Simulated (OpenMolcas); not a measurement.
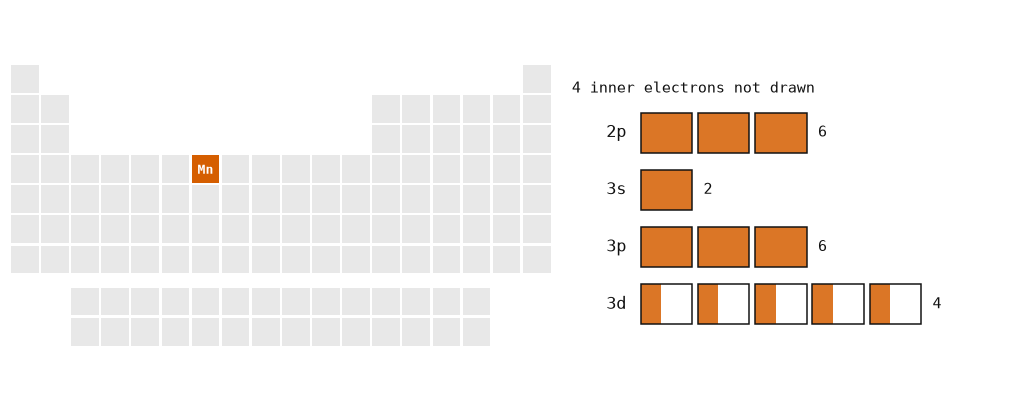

Left, the place of manganese in the periodic table; right, the outer shells of the leading configuration of the lowest level: a box for each of the 2l + 1 orbitals, shaded by the share of the shell that is filled, with the electron count at the right.

# Mn³⁺: multiconfigurational calculation (part 1 of 2)

Mn³⁺, among 4 point charges of −1 e at 1.86 Å, tetrahedron (Td), whose field is part of the energies. Computed at this level: state-averaged CASSCF, active space 4 electrons in the shell 3d, basis ANO-RCC-VDZP, DKH2 scalar Hamiltonian, spin-orbit coupling by RASSI with atomic mean-field integrals (OpenMolcas).

## Key numbers

```tsv
quantity	value
outcome	converged
energy of the lowest spin-free term	−1158.82086 hartree
energy of the lowest spin-orbit level	−1158.82261 hartree
largest spread among components of a term	0.0 cm⁻¹
hardware	1 thread of Arm Neoverse V1, 24 GiB of memory available, shared host
wall time	23 s
```

## Notes

Without dynamic correlation the splittings between terms come out too large, often by 20 to 50 %. To bear in mind: point charges lack covalency, field too small at true ligand charges.

## The input
```
&GATEWAY
Coord
1

Mn 0.0 0.0 0.0
Basis=ANO-RCC-VDZP
Group=NoSym
NoMove
AngMom=0.0 0.0 0.0
AMFI
XField
4 Angstrom 0
1.073872 1.073872 1.073872 -1.000000
1.073872 -1.073872 -1.073872 -1.000000
-1.073872 1.073872 -1.073872 -1.000000
-1.073872 -1.073872 1.073872 -1.000000
&SEWARD
&RASSCF
FileOrb=start.orb
Symmetry=1
Spin=5
nActEl=4 0 0
Inactive=9
Ras2=5
CIRoot=5 5 1
SDav=5
CIMx=300
Iter=120 100
PrWF=0.3
OrbListing=Nothing
MaxOrb=0
>>> COPY $Project.JobIph JOB001
&RASSCF
FileOrb=start.orb
Symmetry=1
Spin=3
nActEl=4 0 0
Inactive=9
Ras2=5
CIRoot=45 45 1
SDav=45
CIMx=300
Iter=120 100
PrWF=0.3
OrbListing=Nothing
MaxOrb=0
>>> COPY $Project.JobIph JOB002
&RASSCF
FileOrb=start.orb
Symmetry=1
Spin=1
nActEl=4 0 0
Inactive=9
Ras2=5
CIRoot=50 50 1
SDav=50
CIMx=300
Iter=120 100
PrWF=0.3
OrbListing=Nothing
MaxOrb=0
>>> COPY $Project.JobIph JOB003
&RASSI
NrOfJobIphs=3 5 45 50
1 2 3 4 5
1 2 3 4 5 6 7 8 9 10 11 12 13 14 15 16 17 18 19 20 21 22 23 24 25 26 27
28 29 30 31 32 33 34 35 36 37 38 39 40 41 42 43 44 45
1 2 3 4 5 6 7 8 9 10 11 12 13 14 15 16 17 18 19 20 21 22 23 24 25 26 27
28 29 30 31 32 33 34 35 36 37 38 39 40 41 42 43 44 45 46 47 48 49 50
IphNames
JOB001
JOB002
JOB003
EJob
SpinOrbit
DIPRint=1.0
SOCoupling=1000.0
Subsets=2
Property=9
'ANGMOM' 1 'ANGMOM' 2 'ANGMOM' 3 'MLTPL  1' 1 'MLTPL  1' 2 'MLTPL  1' 3
'AMFI' 1 'AMFI' 2 'AMFI' 3
SOProperty=3
'ANGMOM' 1 'ANGMOM' 2 'ANGMOM' 3
```

The file start.orb holds starting orbitals from an earlier step. A driver script formed the levels outside the program, from RASSI's spin-orbit matrix and the active-space energies, averaged over the components of each term or state.

Run as:
```bash
OMP_NUM_THREADS=1 MOLCAS_MEM=1689 MOLCAS_PROJECT=a pymolcas a.inp > a.log  # once for each step of the input, in one work folder
```

## The program's output (extracts)
```
--- SEWARD ---
Basis set label: MN.ANO-RCC...5S4P2D1F.

      Electronic valence basis set:
      ------------------
      Associated Effective Charge  25.000000 au
      Associated Actual Charge     25.000000 au
      Nuclear Model: Point charge

      Shell  nPrim  nBasis  Cartesian Spherical Contaminant
         s      21       5        X
         p      15       4        X
         d      10       2                 X
         f       6       1                 X
                  Relativistic Douglas-Kroll-Hess integrals:
                    - DKH order of Hamiltonian: 2
                    - DKH order of Properties : 0
                  Atomic mean-field integrals
--- RASSCF ---
Wave function specifications:
      -----------------------------

      Number of closed shell electrons          18
      Number of electrons in active shells       4
      Max number of holes in RAS1 space          0
      Max nr of electrons in RAS3 space          0
      Number of inactive orbitals                9
      Number of active orbitals                  5
      Number of secondary orbitals              20
      Spin quantum number                      2.0
      State symmetry                             1
Orbital specifications:
      -----------------------

      Symmetry species                           1
                                                 a
      Frozen orbitals                            0
      Inactive orbitals                          9
      Active orbitals                            5
      RAS1 orbitals                              0
      RAS2 orbitals                              5
      RAS3 orbitals                              0
      Secondary orbitals                        20
      Deleted orbitals                           0
      Number of basis functions                 34
      Number of CSFs                             5
      Number of root(s) required                 5
      Iter CI   SX   CI       RASSCF       Energy    max ROT     max BLB   max BLB  Level Ln srch  Step   QN
          iter iter root      energy       change     param      element    value   shift minimum  type update
 Nr of preliminary CI iterations:   1
      Total energies have been shifted. Add                -1000.00 au
        1   1    6    0  -158.63803366    0.00E+00  -1.74E-01*   8  21 1 -3.32E-01*  0.00   0.00    SX    NO
        2   1    7    0  -158.79176986   -1.54E-01*  6.09E-02    7  20 1  2.30E-01*  0.20   0.00    SX    NO
        3   1    6    0  -158.81343526   -2.17E-02*  3.41E-02    9  22 1 -7.84E-02*  0.06   0.00    SX    NO
        4   1    6    0  -158.81725474   -3.82E-03* -1.80E-02    7  20 1  4.62E-02*  0.13   0.00    SX    NO
        5   1    6    0  -158.81847063   -1.22E-03* -6.09E-03    8  21 1 -2.39E-02*  0.09   0.66    QN   YES
        6   1    5    0  -158.81892684   -4.56E-04* -1.02E-04    9  22 1 -4.44E-04*  0.10   1.02    QN   YES
        7   1    4    0  -158.81892698   -1.45E-07*  1.24E-05    8  13 1  2.67E-05   0.10   1.01    QN   YES
        8   1    3    0  -158.81892698   -1.30E-09   3.67E-06    7  11 1  7.98E-06   0.10   1.11    QN   YES
      Convergence after  8 iterations
        9   1    3    0  -158.81892698   -1.20E-10   3.67E-06    9  22 1  7.66E-07   0.10   1.11    QN   YES
      Natural orbitals and occupation numbers for root  1
      sym 1:   1.000000  -0.000000   1.000000   1.000000   1.000000
      Natural orbitals and occupation numbers for root  2
      sym 1:   0.000000   1.000000   1.000000   1.000000   1.000000
      Natural orbitals and occupation numbers for root  3
      sym 1:   1.000000   1.000000   1.000000   0.000000   1.000000
::    RASSCF root number  1 Total energy:  -1158.82085880
::    RASSCF root number  2 Total energy:  -1158.82085880
::    RASSCF root number  3 Total energy:  -1158.82085880
::    RASSCF root number  4 Total energy:  -1158.81602925
::    RASSCF root number  5 Total energy:  -1158.81602925
--- RASSCF ---
Wave function specifications:
      -----------------------------

      Number of closed shell electrons          18
      Number of electrons in active shells       4
      Max number of holes in RAS1 space          0
      Max nr of electrons in RAS3 space          0
      Number of inactive orbitals                9
      Number of active orbitals                  5
      Number of secondary orbitals              20
      Spin quantum number                      1.0
      State symmetry                             1
Orbital specifications:
      -----------------------

      Symmetry species                           1
                                                 a
      Frozen orbitals                            0
      Inactive orbitals                          9
      Active orbitals                            5
      RAS1 orbitals                              0
      RAS2 orbitals                              5
      RAS3 orbitals                              0
      Secondary orbitals                        20
      Deleted orbitals                           0
      Number of basis functions                 34
      Number of CSFs                            45
      Number of root(s) required                45
      Iter CI   SX   CI       RASSCF       Energy    max ROT     max BLB   max BLB  Level Ln srch  Step   QN
          iter iter root      energy       change     param      element    value   shift minimum  type update
 Nr of preliminary CI iterations:   1
      Total energies have been shifted. Add                -1000.00 au
        1   1    5    0  -158.65490184    0.00E+00   1.71E-02   12  25 1 -1.80E-02*  0.10   0.00    SX    NO
        2   1    6    0  -158.65594538   -1.04E-03* -5.57E-03    9  20 1 -2.00E-02*  0.08   0.00    SX    NO
        3   1    6    0  -158.65609638   -1.51E-04* -3.66E-03    9  20 1  8.12E-03*  0.09   0.00    SX    NO
        4   1    5    0  -158.65613953   -4.31E-05* -1.92E-03    9  20 1 -4.90E-03*  0.08   0.00    SX    NO
        5   1    5    0  -158.65615232   -1.28E-05* -6.91E-04    9  20 1  2.63E-03*  0.09   0.64    QN   YES
        6   1    4    0  -158.65615794   -5.62E-06* -4.78E-06   12  25 1 -6.81E-06   0.09   1.00    QN   YES
        7   1    2    0  -158.65615794   -1.72E-10   3.14E-07    9  20 1 -1.18E-06   0.09   1.07    QN   YES
      Convergence after  7 iterations
        8   1    2    0  -158.65615794   -3.18E-12   3.14E-07    9  20 1 -1.41E-07   0.09   1.07    QN   YES
      Natural orbitals and occupation numbers for root  1
      sym 1:   0.445423   0.494776   1.078942   0.635470   1.345389
      Natural orbitals and occupation numbers for root  2
      sym 1:   0.444454   0.480086   1.045545   0.652789   1.377126
      Natural orbitals and occupation numbers for root  3
      sym 1:   0.446974   0.465520   1.406061   0.666519   1.014926
::    RASSCF root number  1 Total energy:  -1158.71607034
::    RASSCF root number  2 Total energy:  -1158.71607034
::    RASSCF root number  3 Total energy:  -1158.71607034
::    RASSCF root number  4 Total energy:  -1158.71435541
::    RASSCF root number  5 Total energy:  -1158.71435541
::    RASSCF root number  6 Total energy:  -1158.71435541
::    RASSCF root number  7 Total energy:  -1158.71117171
::    RASSCF root number  8 Total energy:  -1158.71117171
::    RASSCF root number  9 Total energy:  -1158.71117171
::    RASSCF root number 10 Total energy:  -1158.71063510
::    RASSCF root number 11 Total energy:  -1158.71063510
::    RASSCF root number 12 Total energy:  -1158.70123090
::    RASSCF root number 13 Total energy:  -1158.70123090
::    RASSCF root number 14 Total energy:  -1158.70123090
::    RASSCF root number 15 Total energy:  -1158.69665308
::    RASSCF root number 16 Total energy:  -1158.69665308
::    RASSCF root number 17 Total energy:  -1158.69665308
::    RASSCF root number 18 Total energy:  -1158.69583860
::    RASSCF root number 19 Total energy:  -1158.69583860
::    RASSCF root number 20 Total energy:  -1158.69583860
::    RASSCF root number 21 Total energy:  -1158.69455950
::    RASSCF root number 22 Total energy:  -1158.68733960
::    RASSCF root number 23 Total energy:  -1158.68733960
::    RASSCF root number 24 Total energy:  -1158.68733960
::    RASSCF root number 25 Total energy:  -1158.68435655
::    RASSCF root number 26 Total energy:  -1158.68435655
::    RASSCF root number 27 Total energy:  -1158.68235530
::    RASSCF root number 28 Total energy:  -1158.68235530
::    RASSCF root number 29 Total energy:  -1158.68235530
::    RASSCF root number 30 Total energy:  -1158.68149429
--- RASSCF ---
Wave function specifications:
      -----------------------------

      Number of closed shell electrons          18
      Number of electrons in active shells       4
      Max number of holes in RAS1 space          0
      Max nr of electrons in RAS3 space          0
      Number of inactive orbitals                9
      Number of active orbitals                  5
      Number of secondary orbitals              20
      Spin quantum number                      0.0
      State symmetry                             1
Orbital specifications:
      -----------------------

      Symmetry species                           1
                                                 a
      Frozen orbitals                            0
      Inactive orbitals                          9
      Active orbitals                            5
      RAS1 orbitals                              0
      RAS2 orbitals                              5
      RAS3 orbitals                              0
      Secondary orbitals                        20
      Deleted orbitals                           0
      Number of basis functions                 34
      Number of CSFs                            50
      Number of root(s) required                50
      Iter CI   SX   CI       RASSCF       Energy    max ROT     max BLB   max BLB  Level Ln srch  Step   QN
          iter iter root      energy       change     param      element    value   shift minimum  type update
 Nr of preliminary CI iterations:   1
      Total energies have been shifted. Add                -1000.00 au
        1   1    5    0  -158.57540386    0.00E+00   7.73E-03   14  27 1 -8.15E-03*  0.09   0.00    SX    NO
        2   1    6    0  -158.57566412   -2.60E-04* -2.63E-03    9  20 1 -1.02E-02*  0.07   0.00    SX    NO
        3   1    5    0  -158.57570373   -3.96E-05* -1.73E-03    9  20 1  4.25E-03*  0.08   0.00    SX    NO
        4   1    5    0  -158.57571532   -1.16E-05* -9.26E-04    9  20 1 -2.59E-03*  0.08   0.00    SX    NO
        5   1    5    0  -158.57571889   -3.57E-06*  3.36E-04    9  20 1  1.41E-03*  0.08   0.64    QN   YES
        6   1    3    0  -158.57572052   -1.63E-06* -1.52E-06   14  27 1 -2.07E-06   0.08   1.00    QN   YES
        7   1    2    0  -158.57572052   -2.57E-11  -1.26E-07    9  20 1 -5.51E-07   0.08   1.07    QN   YES
      Convergence after  7 iterations
        8   1    2    0  -158.57572052    1.59E-12  -1.26E-07    6  15 1  3.41E-08   0.08   1.07    QN   YES
      Natural orbitals and occupation numbers for root  1
      sym 1:   0.217199   1.674201   1.674201   0.217199   0.217199
      Natural orbitals and occupation numbers for root  2
      sym 1:   0.162922   1.637240   1.043321   0.221338   0.935179
      Natural orbitals and occupation numbers for root  3
      sym 1:   1.041089   0.165207   0.937545   1.639423   0.216736
::    RASSCF root number  1 Total energy:  -1158.66674096
::    RASSCF root number  2 Total energy:  -1158.66426890
::    RASSCF root number  3 Total energy:  -1158.66426890
::    RASSCF root number  4 Total energy:  -1158.66426890
::    RASSCF root number  5 Total energy:  -1158.66188465
::    RASSCF root number  6 Total energy:  -1158.66188465
::    RASSCF root number  7 Total energy:  -1158.66188465
::    RASSCF root number  8 Total energy:  -1158.65766200
::    RASSCF root number  9 Total energy:  -1158.65742786
::    RASSCF root number 10 Total energy:  -1158.65742786
::    RASSCF root number 11 Total energy:  -1158.65696606
::    RASSCF root number 12 Total energy:  -1158.65696606
::    RASSCF root number 13 Total energy:  -1158.65696606
::    RASSCF root number 14 Total energy:  -1158.65363248
::    RASSCF root number 15 Total energy:  -1158.65204377
::    RASSCF root number 16 Total energy:  -1158.65204377
::    RASSCF root number 17 Total energy:  -1158.65204377
::    RASSCF root number 18 Total energy:  -1158.65068838
::    RASSCF root number 19 Total energy:  -1158.65068838
::    RASSCF root number 20 Total energy:  -1158.64637540
::    RASSCF root number 21 Total energy:  -1158.64637540
::    RASSCF root number 22 Total energy:  -1158.64637540
::    RASSCF root number 23 Total energy:  -1158.62285720
::    RASSCF root number 24 Total energy:  -1158.61221813
::    RASSCF root number 25 Total energy:  -1158.61221813
::    RASSCF root number 26 Total energy:  -1158.61221813
::    RASSCF root number 27 Total energy:  -1158.60625752
::    RASSCF root number 28 Total energy:  -1158.60625752
::    RASSCF root number 29 Total energy:  -1158.57799930
::    RASSCF root number 30 Total energy:  -1158.57699016
```

(Continued in part 2.)
